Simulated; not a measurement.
# CuTe: structure and electronic properties, part 2 of 4

This session takes CuTe and sets out to find the equilibrium cell and repeat the electronic structure at other levels of theory.

DFT PBE+D3(BJ), scalar-relativistic, plane waves, PAW. Earlier steps stand in the parts before. Steps at another level of theory say so in their titles or inputs.

## Step 3: Relaxing cell and atoms

Contents of input.yaml:

```yaml
crystal:
  lattice:
    - [3.1, 0.0, 0.0]
    - [0.0, 4.02, 0.0]
    - [0.0, 0.0, 6.86]
  atoms:
    - { symbol: Cu, position: [0.0, 0.5, 0.449] }
    - { symbol: Cu, position: [0.5, 0.0, 0.551] }
    - { symbol: Te, position: [0.0, 0.0, 0.223] }
    - { symbol: Te, position: [0.5, 0.5, 0.777] }
basis:
  ecutwfc: 420
kpoints:
  mp_grid: { grid: [14, 10, 6] }
hamiltonian:
  xc: pbe
  dispersion: d3bj
scf:
  occupations: { method: gaussian, width: 0.1 }
output:
  forces: true
  stress: true
  eigenvalues: true
relax:
  adjacent_minimum: "off"
  f_tol: 0.005
  max_steps: 80
  cell: { stress_tol: 0.05 }
```

Launch:

```console
$ dft run input.yaml --threads 2 --pin off --max-ram 5120MiB --backend cpu --events-out ev --progress --plain --runs-dir out
```

Output:

```text
Warning: RAYON_NUM_THREADS=2 ignored (pool sized by the plan → 2); use --threads N
Engine: dft, aarch64-unknown-linux-gnu
Pseudopotentials: kind: paw
Pseudopotential: Cu, paw, valence charge 19, recommended cutoff 420 eV (normal), Cu.paw
Pseudopotential: Te, paw, valence charge 16, recommended cutoff 420 eV (normal), Te.paw
Functional definition: PBE
  parameter kappa = 0.804
  parameter beta = 0.06672455060314922
  exchange = pbe_x(kappa = kappa, mu = beta*pi^2/3)
  correlation = pbe_c(beta = beta)
Crystal: 4 atoms, lattice volume = 85.489 Å³
Basis set: ecut = 420 eV, 1697 PW (Γ), exchange–correlation on 48×54×96 points (8 copies of the dense FFT grid, shifted against one another)
Bands: 42, of which v1, the nominal top of the filled ones, is band 35 counted from 1 (34 counted from 0)
Symmetry: 8 space group operations
Space group: Pmmn (ITA 59), of the structure as read, at distance tolerance 4.4e-5 Å
k-points: 192 of 840
Non-local potential: Cu, projectors of the file, l = 0: 3, l = 1: 2, l = 2: 3, l = 3: 1
Non-local potential: Te, projectors of the file, l = 0: 2, l = 1: 2, l = 2: 2, l = 3: 2
PAW form: soft (Blöchl's): semilocal exchange-correlation on the pseudo side does not see the compensation charge
PAW one-centre angular grid: Cu, 590 points (default); XC on 64 Gauss nodes
PAW one-centre angular grid: Te, 590 points (default); XC on 64 Gauss nodes
Initial density: superposition of atomic densities (neutral atoms: chi_scale 0, normalization atom), corrected by the library's trained network
Initial wavefunctions: pseudopotential atomic-orbital guess
Functional: x = pbe(κ = 0.804, μ = 0.2195149727645171), c = pbe(β = 0.06672455060314922)
SCF iter   1: F=—  HF=-27212.311202 eV  |F-HF|=—  |Δ(HF+E_count)|=         —  Δρ=3.15e-3  dr2=1.40e-2  ethr=1.77e-3  ⟨swp⟩=6.8  Hψ=32351  notcnv=0  defer=69
preconditioner: auto → LDOS  [metal: Δε(μ)=0.014 eV  Ē_g=8.816 eV  σ=0.100 eV  W_gap=0.08  n_scr=24 (ndim 8)  ℏωp=23.4 eV  f_vac=0.062  D(μ)=1.68/eV (n_scr^D=10)  β→1.0]
SCF iter   2: F=—  HF=-27212.309077 eV  |F-HF|=—  |Δ(HF+E_count)|=   2.13e-3  Δρ=1.47e-3  dr2=1.59e-3  ethr=2.00e-5  ⟨swp⟩=2.0  Hψ=12890  notcnv=0  defer=104
SCF iter   3: F=—  HF=-27212.309087 eV  |F-HF|=—  |Δ(HF+E_count)|=   1.06e-5  Δρ=1.43e-3  dr2=1.23e-3  ethr=2.27e-6  ⟨swp⟩=2.0  Hψ=13942  notcnv=0  defer=104
SCF iter   4: F=—  HF=-27212.308703 eV  |F-HF|=—  |Δ(HF+E_count)|=   3.84e-4  Δρ=3.47e-4  dr2=8.99e-5  ethr=1.76e-6  ⟨swp⟩=3.0  Hψ=14453  notcnv=0  defer=104
SCF iter   5: F=—  HF=-27212.308702 eV  |F-HF|=—  |Δ(HF+E_count)|=   1.84e-6  Δρ=1.19e-4  dr2=1.00e-5  ethr=1.28e-7  ⟨swp⟩=2.5  Hψ=10183  notcnv=0  defer=104
SCF iter   6: F=—  HF=-27212.308701 eV  |F-HF|=—  |Δ(HF+E_count)|=   9.15e-7  Δρ=3.48e-5  dr2=1.01e-6  ethr=1.43e-8  ⟨swp⟩=2.7  Hψ=12800  notcnv=0  defer=104
SCF iter   7: F=-27212.308701 eV  HF=-27212.308701 eV  |F-HF|=8.09e-9  |Δ(HF+E_count)|=   5.31e-8  Δρ=6.05e-6  dr2=1.60e-8  ethr=1.43e-10  ⟨swp⟩=8.6  Hψ=39249  notcnv=0
SCF 1 converged in 7 iterations: F = -27212.308701 eV  dr2 = 1.60e-8
relax step   1: F+E_penalty+E_count = -27212.30870060 eV  Δ(F+E_penalty+E_count) = +0.000e0 eV  max|allowed force component| = 5.598e-1 eV/Å  Δτ_max = 0.0000 Å  P = +2.062 GPa  Ω = 85.489 Å³  (7 SCF iters, dr2 threshold 1.00e-7 eV, accepted)
Crystal: 4 atoms, lattice volume = 84.307 Å³
Basis set: ecut = 420 eV, 1673 PW (Γ), exchange–correlation on 48×54×96 points (8 copies of the dense FFT grid, shifted against one another)
Initial density: handed on by an earlier stage of this run
Initial wavefunctions: those handed on with the density
iter 1 solved again at ethr=4.40e-5 eV; its pass at ethr=3.10e-3 eV (dr2=3.08e-2 eV) is discarded
SCF iter   1: F=—  HF=-27212.339971 eV  |F-HF|=—  |Δ(HF+E_count)|=         —  Δρ=5.73e-3  dr2=3.19e-2  ethr=4.40e-5  ⟨swp⟩=2.0  Hψ=44550  notcnv=0
preconditioner: auto → LDOS  [metal: Δε(μ)=0.023 eV  Ē_g=8.678 eV  σ=0.100 eV  W_gap=0.13  n_scr=24 (ndim 8)  ℏωp=23.6 eV  f_vac=0.024  D(μ)=1.45/eV (n_scr^D=4)  β→1.0]
SCF iter   2: F=—  HF=-27212.342782 eV  |F-HF|=—  |Δ(HF+E_count)|=   2.81e-3  Δρ=4.76e-3  dr2=3.22e-2  ethr=4.40e-5  ⟨swp⟩=2.2  Hψ=14657  notcnv=0
SCF iter   3: F=—  HF=-27212.334383 eV  |F-HF|=—  |Δ(HF+E_count)|=   8.40e-3  Δρ=2.22e-3  dr2=2.53e-3  ethr=4.40e-5  ⟨swp⟩=2.0  Hψ=14247  notcnv=0
SCF iter   4: F=—  HF=-27212.333708 eV  |F-HF|=—  |Δ(HF+E_count)|=   6.75e-4  Δρ=8.49e-4  dr2=3.68e-4  ethr=3.61e-6  ⟨swp⟩=2.0  Hψ=14338  notcnv=0
SCF iter   5: F=—  HF=-27212.333660 eV  |F-HF|=—  |Δ(HF+E_count)|=   4.78e-5  Δρ=2.43e-4  dr2=3.26e-5  ethr=5.25e-7  ⟨swp⟩=2.0  Hψ=9589  notcnv=0
SCF iter   6: F=—  HF=-27212.333658 eV  |F-HF|=—  |Δ(HF+E_count)|=   2.20e-6  Δρ=5.54e-5  dr2=1.79e-6  ethr=4.66e-8  ⟨swp⟩=2.0  Hψ=10101  notcnv=0
SCF iter   7: F=-27212.333658 eV  HF=-27212.333658 eV  |F-HF|=8.01e-9  |Δ(HF+E_count)|=   1.41e-8  Δρ=3.71e-6  dr2=5.24e-9  ethr=5.71e-10  ⟨swp⟩=6.6  Hψ=37358  notcnv=0
SCF 2 converged in 7 iterations: F = -27212.333658 eV  dr2 = 5.24e-9
relax step   2: F+E_penalty+E_count = -27212.33365810 eV  Δ(F+E_penalty+E_count) = -2.496e-2 eV  max|allowed force component| = 3.254e-1 eV/Å  Δτ_max = 0.1280 Å  P = -0.976 GPa  Ω = 84.307 Å³  energy of the carried Pulay correction = +4.151e-4 eV  (7 SCF iters, dr2 threshold 4.00e-7 eV, accepted)
Crystal: 4 atoms, lattice volume = 85.467 Å³
Basis set: ecut = 420 eV, 1693 PW (Γ), exchange–correlation on 48×54×96 points (8 copies of the dense FFT grid, shifted against one another)
iter 1 solved again at ethr=8.28e-6 eV; its pass at ethr=3.10e-3 eV (dr2=5.80e-3 eV) is discarded
SCF iter   1: F=—  HF=-27212.352355 eV  |F-HF|=—  |Δ(HF+E_count)|=         —  Δρ=2.44e-3  dr2=5.90e-3  ethr=8.28e-6  ⟨swp⟩=2.2  Hψ=42227  notcnv=0
preconditioner: auto → LDOS  [metal: Δε(μ)=0.005 eV  Ē_g=8.698 eV  σ=0.100 eV  W_gap=0.03  n_scr=24 (ndim 8)  ℏωp=23.4 eV  f_vac=0.039  D(μ)=1.51/eV (n_scr^D=4)  β→1.0]
SCF iter   2: F=—  HF=-27212.354036 eV  |F-HF|=—  |Δ(HF+E_count)|=   1.68e-3  Δρ=3.11e-3  dr2=1.09e-2  ethr=8.28e-6  ⟨swp⟩=2.1  Hψ=13870  notcnv=0
SCF iter   3: F=—  HF=-27212.351067 eV  |F-HF|=—  |Δ(HF+E_count)|=   2.97e-3  Δρ=6.01e-4  dr2=3.14e-4  ethr=8.28e-6  ⟨swp⟩=2.0  Hψ=13242  notcnv=0
SCF iter   4: F=—  HF=-27212.351009 eV  |F-HF|=—  |Δ(HF+E_count)|=   5.77e-5  Δρ=3.40e-4  dr2=5.15e-5  ethr=4.48e-7  ⟨swp⟩=2.0  Hψ=13250  notcnv=0
SCF iter   5: F=—  HF=-27212.351007 eV  |F-HF|=—  |Δ(HF+E_count)|=   1.93e-6  Δρ=1.47e-4  dr2=1.11e-5  ethr=7.35e-8  ⟨swp⟩=2.0  Hψ=10981  notcnv=0
SCF iter   6: F=—  HF=-27212.351006 eV  |F-HF|=—  |Δ(HF+E_count)|=   8.38e-7  Δρ=5.21e-5  dr2=1.49e-6  ethr=1.58e-8  ⟨swp⟩=2.3  Hψ=10780  notcnv=0
SCF iter   7: F=-27212.351006 eV  HF=-27212.351006 eV  |F-HF|=2.24e-8  |Δ(HF+E_count)|=   2.10e-7  Δρ=6.30e-6  dr2=2.21e-8  ethr=5.71e-10  ⟨swp⟩=6.1  Hψ=33670  notcnv=0
SCF 3 converged in 7 iterations: F = -27212.351006 eV  dr2 = 2.21e-8
relax step   3: F+E_penalty+E_count = -27212.35100604 eV  Δ(F+E_penalty+E_count) = -1.735e-2 eV  max|allowed force component| = 1.393e-1 eV/Å  Δτ_max = 0.0583 Å  P = -0.298 GPa  Ω = 85.467 Å³  energy of the carried Pulay correction = +7.796e-6 eV  (7 SCF iters, dr2 threshold 4.00e-7 eV, accepted)
Crystal: 4 atoms, lattice volume = 85.147 Å³
iter 1 solved again at ethr=1.02e-6 eV; its pass at ethr=3.10e-3 eV (dr2=7.16e-4 eV) is discarded
SCF iter   1: F=—  HF=-27212.354028 eV  |F-HF|=—  |Δ(HF+E_count)|=         —  Δρ=1.25e-3  dr2=7.42e-4  ethr=1.02e-6  ⟨swp⟩=2.1  Hψ=36128  notcnv=0
preconditioner: auto → LDOS  [metal: Δε(μ)=0.006 eV  Ē_g=8.716 eV  σ=0.100 eV  W_gap=0.04  n_scr=24 (ndim 8)  ℏωp=23.5 eV  f_vac=0.037  D(μ)=1.52/eV (n_scr^D=4)  β→1.0]
SCF iter   2: F=—  HF=-27212.354167 eV  |F-HF|=—  |Δ(HF+E_count)|=   1.39e-4  Δρ=1.54e-3  dr2=1.35e-3  ethr=1.02e-6  ⟨swp⟩=2.0  Hψ=14786  notcnv=0  recentre
SCF iter   3: F=—  HF=-27212.353827 eV  |F-HF|=—  |Δ(HF+E_count)|=   3.40e-4  Δρ=6.46e-4  dr2=1.97e-4  ethr=1.02e-6  ⟨swp⟩=2.0  Hψ=14780  notcnv=0
SCF iter   4: F=—  HF=-27212.353778 eV  |F-HF|=—  |Δ(HF+E_count)|=   4.97e-5  Δρ=5.09e-5  dr2=1.36e-6  ethr=2.82e-7  ⟨swp⟩=2.0  Hψ=10488  notcnv=0
SCF iter   5: F=-27212.353778 eV  HF=-27212.353778 eV  |F-HF|=5.24e-8  |Δ(HF+E_count)|=   2.62e-7  Δρ=1.15e-5  dr2=1.32e-7  ethr=5.71e-10  ⟨swp⟩=6.9  Hψ=37686  notcnv=0
SCF 4 converged in 5 iterations: F = -27212.353778 eV  dr2 = 1.32e-7
relax step   4: F+E_penalty+E_count = -27212.35377777 eV  Δ(F+E_penalty+E_count) = -2.772e-3 eV  max|allowed force component| = 1.000e-1 eV/Å  Δτ_max = 0.0128 Å  P = -0.005 GPa  Ω = 85.147 Å³  energy of the carried Pulay correction = +1.195e-4 eV  (5 SCF iters, dr2 threshold 4.00e-7 eV, accepted)
Crystal: 4 atoms, lattice volume = 85.276 Å³
iter 1 solved again at ethr=1.65e-6 eV; its pass at ethr=3.10e-3 eV (dr2=1.15e-3 eV) is discarded
SCF iter   1: F=—  HF=-27212.356435 eV  |F-HF|=—  |Δ(HF+E_count)|=         —  Δρ=1.86e-3  dr2=1.21e-3  ethr=1.65e-6  ⟨swp⟩=2.2  Hψ=33457  notcnv=0
preconditioner: auto → LDOS  [metal: Δε(μ)=0.003 eV  Ē_g=8.729 eV  σ=0.100 eV  W_gap=0.02  n_scr=24 (ndim 8)  ℏωp=23.4 eV  f_vac=0.040  D(μ)=1.52/eV (n_scr^D=4)  β→1.0]
SCF iter   2: F=—  HF=-27212.355996 eV  |F-HF|=—  |Δ(HF+E_count)|=   4.38e-4  Δρ=3.66e-4  dr2=8.89e-5  ethr=1.65e-6  ⟨swp⟩=2.0  Hψ=14381  notcnv=0
SCF iter   3: F=—  HF=-27212.355974 eV  |F-HF|=—  |Δ(HF+E_count)|=   2.26e-5  Δρ=1.92e-4  dr2=1.79e-5  ethr=1.27e-7  ⟨swp⟩=2.0  Hψ=14228  notcnv=0
SCF iter   4: F=—  HF=-27212.355971 eV  |F-HF|=—  |Δ(HF+E_count)|=   2.47e-6  Δρ=1.58e-4  dr2=1.21e-5  ethr=2.56e-8  ⟨swp⟩=2.0  Hψ=14779  notcnv=0
SCF iter   5: F=—  HF=-27212.355969 eV  |F-HF|=—  |Δ(HF+E_count)|=   2.37e-6  Δρ=7.37e-5  dr2=2.69e-6  ethr=1.73e-8  ⟨swp⟩=2.1  Hψ=9523  notcnv=0
SCF iter   6: F=-27212.355968 eV  HF=-27212.355968 eV  |F-HF|=3.50e-7  |Δ(HF+E_count)|=   5.19e-7  Δρ=2.36e-5  dr2=2.79e-7  ethr=5.71e-10  ⟨swp⟩=4.5  Hψ=33144  notcnv=0
SCF 5 converged in 6 iterations: F = -27212.355968 eV  dr2 = 2.79e-7
relax step   5: F+E_penalty+E_count = -27212.35596809 eV  Δ(F+E_penalty+E_count) = -2.190e-3 eV  max|allowed force component| = 9.029e-3 eV/Å  Δτ_max = 0.0244 Å  P = -0.012 GPa  Ω = 85.276 Å³  energy of the carried Pulay correction = +7.445e-5 eV  (6 SCF iters, dr2 threshold 4.00e-7 eV, accepted)
Crystal: 4 atoms, lattice volume = 85.271 Å³
iter 1 solved again at ethr=6.53e-9 eV; its pass at ethr=3.10e-3 eV (dr2=4.57e-6 eV) is discarded
SCF iter   1: F=—  HF=-27212.356008 eV  |F-HF|=—  |Δ(HF+E_count)|=         —  Δρ=9.41e-5  dr2=3.01e-6  ethr=6.53e-9  ⟨swp⟩=3.0  Hψ=40040  notcnv=0
preconditioner: auto → LDOS  [metal: Δε(μ)=0.005 eV  Ē_g=8.725 eV  σ=0.100 eV  W_gap=0.03  n_scr=24 (ndim 8)  ℏωp=23.4 eV  f_vac=0.039  D(μ)=1.52/eV (n_scr^D=4)  β→1.0]
SCF iter   2: F=—  HF=-27212.356016 eV  |F-HF|=—  |Δ(HF+E_count)|=   8.08e-6  Δρ=3.33e-5  dr2=6.54e-7  ethr=4.29e-9  ⟨swp⟩=2.0  Hψ=14289  notcnv=0
SCF iter   3: F=—  HF=-27212.356016 eV  |F-HF|=—  |Δ(HF+E_count)|=   1.97e-7  Δρ=5.65e-5  dr2=1.52e-6  ethr=9.34e-10  ⟨swp⟩=2.0  Hψ=14781  notcnv=0  recentre
SCF iter   4: F=-27212.356016 eV  HF=-27212.356016 eV  |F-HF|=1.30e-8  |Δ(HF+E_count)|=   4.13e-7  Δρ=3.34e-6  dr2=1.80e-8  ethr=3.56e-11  ⟨swp⟩=4.3  Hψ=39656  notcnv=0
SCF 6 converged in 4 iterations: F = -27212.356016 eV  dr2 = 1.80e-8
relax step   6: F+E_penalty+E_count = -27212.35601578 eV  Δ(F+E_penalty+E_count) = -4.769e-5 eV  max|allowed force component| = 1.580e-3 eV/Å  Δτ_max = 0.0009 Å  P = -0.002 GPa  Ω = 85.271 Å³  energy of the carried Pulay correction = +7.605e-5 eV  (4 SCF iters, dr2 threshold 2.49e-8 eV, accepted)
Initial wavefunctions: pseudopotential atomic-orbital guess (no wavefunctions were taken with the density)
iter 1 solved again at ethr=1.70e-7 eV; its pass at ethr=3.10e-3 eV (dr2=1.19e-4 eV) is discarded
SCF iter   1: F=—  HF=-27212.355360 eV  |F-HF|=—  |Δ(HF+E_count)|=         —  Δρ=2.70e-4  dr2=1.38e-6  ethr=1.70e-7  ⟨swp⟩=3.7  Hψ=52057  notcnv=0
SCF iter   2: F=—  HF=-27212.355896 eV  |F-HF|=—  |Δ(HF+E_count)|=   5.36e-4  Δρ=4.92e-5  dr2=1.31e-6  ethr=1.97e-9  ⟨swp⟩=2.2  Hψ=13685  notcnv=0
SCF iter   3: F=—  HF=-27212.355896 eV  |F-HF|=—  |Δ(HF+E_count)|=   6.82e-9  Δρ=4.44e-5  dr2=9.22e-7  ethr=1.87e-9  ⟨swp⟩=2.0  Hψ=14778  notcnv=0
SCF iter   4: F=—  HF=-27212.355896 eV  |F-HF|=—  |Δ(HF+E_count)|=   2.78e-7  Δρ=5.66e-6  dr2=1.62e-8  ethr=1.32e-9  ⟨swp⟩=2.0  Hψ=10596  notcnv=0
SCF iter   5: F=—  HF=-27212.355896 eV  |F-HF|=—  |Δ(HF+E_count)|=   3.67e-9  Δρ=8.40e-7  dr2=1.02e-9  ethr=2.31e-11  ⟨swp⟩=2.0  Hψ=13000  notcnv=0
SCF iter   6: F=—  HF=-27212.355896 eV  |F-HF|=—  |Δ(HF+E_count)|=  1.67e-10  Δρ=2.06e-7  dr2=1.04e-10  ethr=1.46e-12  ⟨swp⟩=2.1  Hψ=11938  notcnv=0
SCF iter   7: F=-27212.355896 eV  HF=-27212.355896 eV  |F-HF|=1.46e-11  |Δ(HF+E_count)|=  7.28e-12  Δρ=4.84e-8  dr2=3.77e-12  ethr=1.00e-12  ⟨swp⟩=5.1  Hψ=27834  notcnv=0
SCF 7 converged in 7 iterations: F = -27212.355896 eV  dr2 = 3.77e-12
relax step   7: F+E_penalty+E_count = -27212.35589577 eV  Δ(F+E_penalty+E_count) = +1.200e-4 eV  max|allowed force component| = 1.587e-3 eV/Å  Δτ_max = 0.0000 Å  P = -0.002 GPa  Ω = 85.271 Å³  stress off target by 7.88e-3 GPa  SCF on the basis re-selected at this cell (its energy is not comparable with the rows above)  (7 SCF iters)
basis re-selected at this cell: Δ(F+E_penalty+E_count) = +1.200e-4 eV, ΔP = +0.000 GPa vs the last step (what re-selecting the basis moved, of the pressure what is left beyond the Pulay correction that the steps carried, after the strain that the cell walked since its last selection, with what the two solves' SCF thresholds leave and, on support functions, any second-order correction that the steps lacked; it is no measure of the basis error at this ecutwfc). This SCF's stress stands 7.88e-3 GPa from its target on what of the cell is left free (relax.cell.stress_tol is 5.00e-2 GPa) and its largest allowed force component is 1.59e-3 eV/Å (relax.f_tol is 5.00e-3 eV/Å): within both
SCF converged after 7 iterations
Free energy (F): -27212.355896 eV
Harris-Foulkes:  -27212.355896 eV  (|F-HF|=1.46e-11)
Internal energy: -27212.348288 eV  (E = F + TS)
E sigma→0 (E₀):  -27212.352092 eV
Entropy (-TS):   -0.007608 eV (-1.902 meV/atom)
Fermi energy:    11.883096 eV
--- Per-component energies (eV) ---
  E_band       = -1336.738946
  E_kinetic    = 962.740721
  E_local      = -14738.856572  (includes V_loc(G=0)·N_el)
  E_nonlocal   = 167.843342
  E_hartree    = 7194.032906
  E_xc         = -427.546109
  E_vxc        = -439.268729  (∫ρ·V_xc dr)
  E_paw        = -12657.925092  (= ΣΔE_a)
  E_vpaw       = -1677.263906  (= ΣTr[D̂ρ^β])
  E_aug_tail   = 0.000165  (compensation charges beyond the density's cutoff)
  E_ewald      = -7710.688401
  E_disp       = -1.949247  (pairwise vdW)
  E_smearing   = -0.007608  (= −TS)
  E_closure    = 0.000000  (closes the sum)
  Σ components = -27212.355896   (vs F -27212.355896, Δ=0.00e0)
--- Forces (eV/Å), atoms counted from 1 ---
  atom   1  Cu     0.00000000     0.00000000    -0.00063864
  atom   2  Cu     0.00000000     0.00000000     0.00063864
  atom   3  Te     0.00000000     0.00000000     0.00158724
  atom   4  Te     0.00000000     0.00000000    -0.00158724
  max |Σ_I F_I| component: 2.17e-19 eV/Å
--- Stress (GPa, compression-positive) ---
       -0.004254       0.000000       0.000000
        0.000000      -0.007878       0.000000
        0.000000       0.000000       0.006838
  P = ⅓ Tr σ = -0.0018 GPa (-0.018 kbar)
--- Band table (eV; the first three rows and the last of 192) ---
  k-point 0: bands = ["-100.7183", "-100.7113", "-58.1590", "-58.1379", "-58.1347", "-58.1090", "-58.0409", "-58.0121", "-25.2763", "-25.2760", "-25.2141", "-25.2116", "-25.1950", "-25.1939", "-25.1467", "-25.1418", "-25.1390", "-25.1377", "-1.3934", "-0.1925", "5.0019", "7.6305", "7.7423", "8.4158", "8.7367", "8.7478", "8.8191", "8.8917", "9.3609", "9.6183", "9.7385", "10.1251", "10.9669", "12.3819", "13.5226", "13.7201", "14.8176", "15.1646", "15.6717", "17.1477", "18.9439", "19.5381"]
  k-point 1: bands = ["-100.7183", "-100.7113", "-58.1590", "-58.1379", "-58.1347", "-58.1090", "-58.0409", "-58.0121", "-25.2763", "-25.2760", "-25.2141", "-25.2116", "-25.1950", "-25.1939", "-25.1467", "-25.1419", "-25.1390", "-25.1377", "-1.3322", "-0.3032", "5.2176", "7.5370", "7.7074", "8.4158", "8.6344", "8.7928", "8.8889", "8.9341", "9.3609", "9.6177", "9.7946", "10.1251", "10.5810", "12.1438", "13.6021", "14.1442", "14.9225", "15.0316", "16.0127", "16.7438", "19.0287", "19.9742"]
  k-point 2: bands = ["-100.7183", "-100.7112", "-58.1590", "-58.1379", "-58.1347", "-58.1090", "-58.0409", "-58.0121", "-25.2763", "-25.2759", "-25.2141", "-25.2116", "-25.1949", "-25.1939", "-25.1467", "-25.1419", "-25.1389", "-25.1378", "-1.1556", "-0.5727", "5.7731", "7.2032", "7.6471", "8.4158", "8.5151", "8.8834", "8.8888", "9.0820", "9.3609", "9.6170", "9.9498", "9.9803", "10.1251", "11.6929", "13.8166", "14.6770", "14.7170", "15.2470", "16.3389", "16.7229", "19.1273", "19.9282"]
  k-point 191: bands = ["-100.7146", "-100.7146", "-58.1387", "-58.1387", "-58.1360", "-58.1360", "-58.0253", "-58.0253", "-25.2324", "-25.2324", "-25.2142", "-25.2142", "-25.2055", "-25.2055", "-25.1436", "-25.1436", "-25.1326", "-25.1326", "1.6277", "1.6277", "6.2952", "6.2952", "7.7912", "7.7912", "8.3834", "8.3834", "8.6244", "8.6244", "9.0341", "9.0341", "9.6657", "9.6657", "9.8481", "9.8481", "10.5161", "10.5161", "15.5855", "15.5855", "15.8056", "15.8056", "17.3319", "17.3319"]
--- Relaxed structure (6 steps of the walk, 6 accepted, 1 SCFs on fresh bases) ---
  F+E_penalty+E_count = -27212.35589577 eV   max|allowed force component| = 1.587e-3 eV/Å   (the final SCF, on the basis selected at the relaxed cell)
  cell:  # Å, volume = 85.2714 Å³
    - [3.1585498334042126, 0.0, 0.0]
    - [0.0, 3.973500443009321, 0.0]
    - [0.0, 0.0, 6.79426545427374]
  atoms:
    - { symbol: Cu, position: [-1.941461637487133e-36, 0.5, 0.4574455082855948] }
    - { symbol: Cu, position: [0.5, 2.994294067766225e-36, 0.5425544917144052] }
    - { symbol: Te, position: [5.824384912461399e-36, -2.994294067766225e-36, 0.21333043926769868] }
    - { symbol: Te, position: [0.5, 0.5, 0.7866695607323013] }
```

Wall time 1.9 min (2 threads of Arm Neoverse V2, shared host); peak memory 0.73 GiB.

The steps of the relaxation:

```csv
step,energy from step 1 (eV/cell),largest force component (eV/Å),pressure (GPa),volume (Å³)
1,0.0000,0.5598,2.06,85.49
2,-0.0250,0.3254,-0.98,84.31
3,-0.0423,0.1393,-0.30,85.47
4,-0.0451,0.1000,-0.01,85.15
5,-0.0473,0.0090,-0.01,85.28
6,-0.0473,0.0016,0.00,85.27
7,-0.0472,0.0016,0.00,85.27
```

Step 1 is the start. Step 7 repeats the geometry before it on a plane-wave basis chosen anew for that cell, so its energy need not be comparable with the rows above.

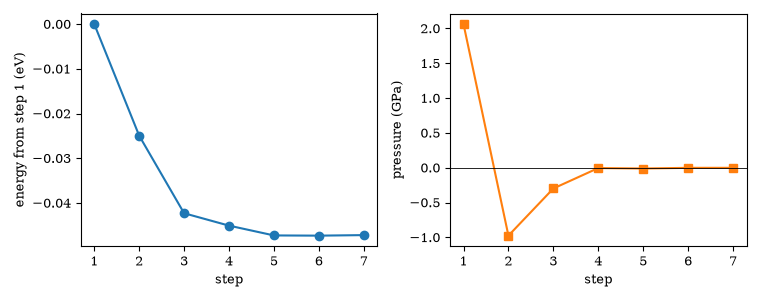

Energy and pressure along the relaxation.

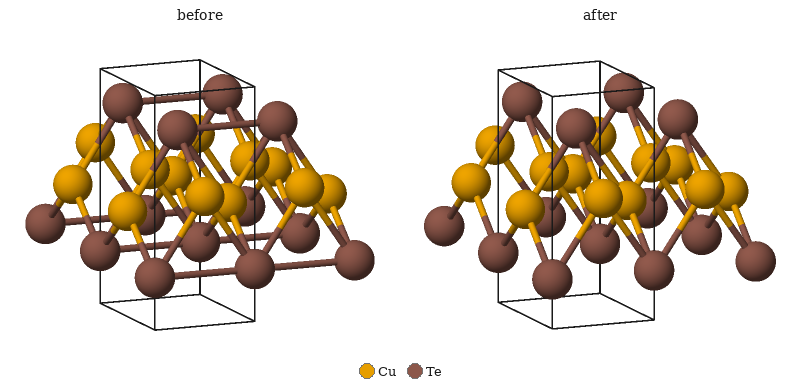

Before and after, at one scale.

|  | before | after | change |
| --- | --- | --- | --- |
| a (Å) | 3.100 | 3.159 | +1.9 % |
| b (Å) | 4.020 | 3.974 | -1.2 % |
| c (Å) | 6.860 | 6.794 | -1.0 % |
| volume (Å³/atom) | 21.37 | 21.32 | -0.3 % |
| shortest distance (Å) | 2.538 | 2.588 | +2.0 % |
| space group (0.01 Å) | Pmmn | Pmmn | same |

The run keeps the 8 symmetry operations of the start, so it could not have lowered the symmetry.

(Part 2 of 4 ends here.)
